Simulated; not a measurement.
# Ta₅As₄ seen along its three axes

Ta₅As₄ (space group I4/m, No. 87), with a = 9.834 Å and c = 3.448 Å. Cell and atoms were relaxed with r²SCAN.

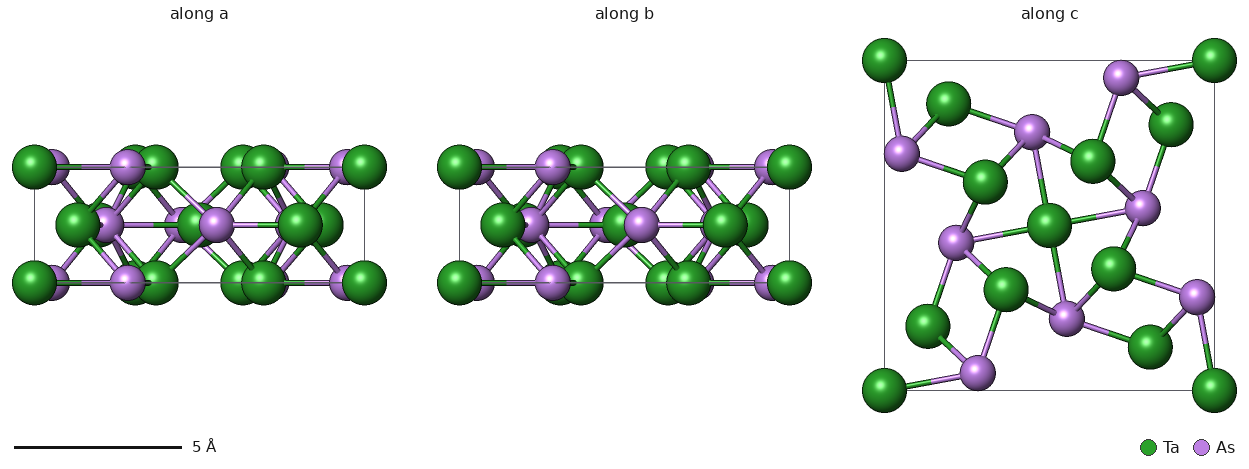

Down c the outline of the cell is a square, 9.83 Å on a side. The other two views show the cell's height c = 3.45 Å.

Atoms that lie behind one another merge in such a view: the 33 balls drawn show at 29 places down a, 29 places down b and 21 places down c.

The structure is taken as given: this run doesn't tell whether it is the form that the compound takes at room conditions.

Run time: 5.8 min on 4 threads of Arm Neoverse V1, shared host (cell relaxation, r2SCAN, Ta5As4, 9 atoms, k-mesh 12×12×12, cutoff 500 eV).
